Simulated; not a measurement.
# Atoms in LaBiS₂O

LaBiS₂O in the tetragonal space group P4/nmm; a = 3.974 Å and c = 13.758 Å. Cell and atoms were relaxed with LDA.

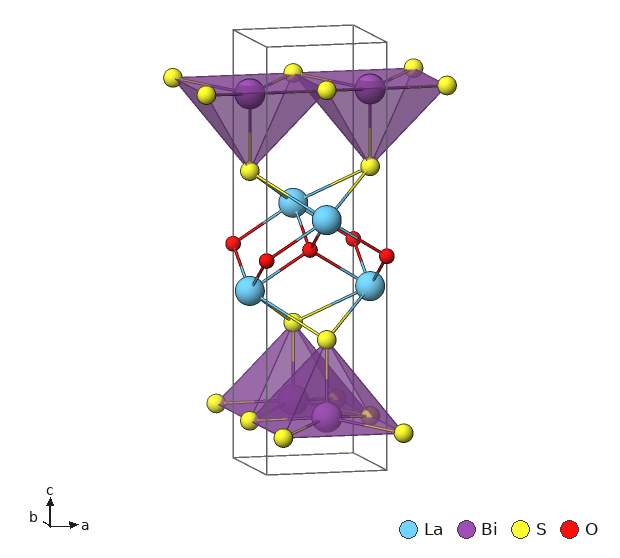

The Bi atoms sit inside the shaded polyhedra. The frame is the conventional cell. Atoms beyond the cell are drawn where they complete the neighbours of those inside.

Each La has four O and four S neighbours, four at 2.34 Å and four at 3.13 Å, at the corners of a distorted square antiprism. Each Bi has five S neighbours, one at 2.49 Å and four at 2.83 Å, at the corners of a distorted square pyramid. The BiS₅ square pyramids share edges and corners with one another. Each O is bound to four La. The bonds drawn link the atoms into layers; none run from one layer to the next.

The conventional cell holds 2 formula units in 217.2 Å³, which makes a density of 6.54 g/cm³.

The run (cell relaxation, LDA, LaBiS2O, 10 atoms, k-mesh 6×6×2, cutoff 420 eV) took 49 s on 8 threads of Arm Neoverse N1, shared host.
